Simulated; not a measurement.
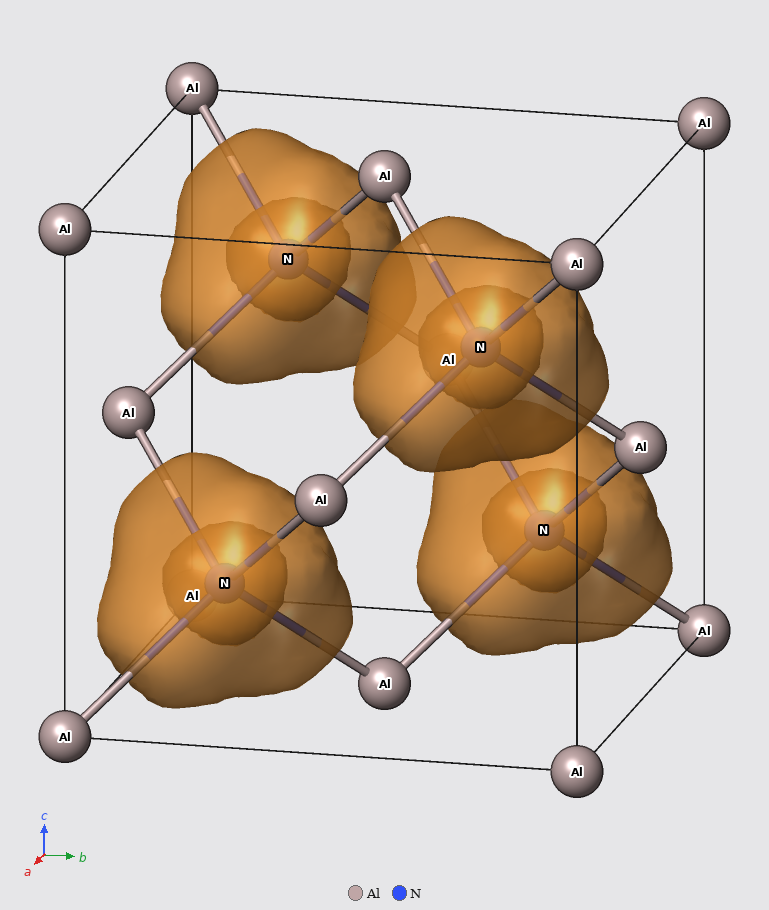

*AlN. Isosurface of the ELF at 0.75 (orange), seen slightly off an axis. Only the valence region is drawn (cores and ρ < 0.01 e/Å³ removed). Sticks mark near contacts.*

Space group F-43m; a structure from a database of computed crystals, not necessarily the ambient phase.

Theory: Kohn-Sham DFT of a periodic cell, HSE03, built-in PAW.

Where are the electrons localised?

Answer. The surface consists of four regions on N in which the atom's valence shell and bonds are merged, counted in one cell of 8 atoms. Any copies at cell faces, edges or corners count once.

Values along the shortest contacts:
Al–N (1.89 Å): the ELF peaks at about 0.90 between the atoms (a shared but strongly polarised pair).

Timing: the HSE03 cell relaxation behind this (2 atoms in its input) took 56 s on 2 threads of Intel Xeon at 2.5 GHz (Skylake/Cascade Lake), with a peak memory of 0.51 GiB. The host was shared, and the program was a development build.
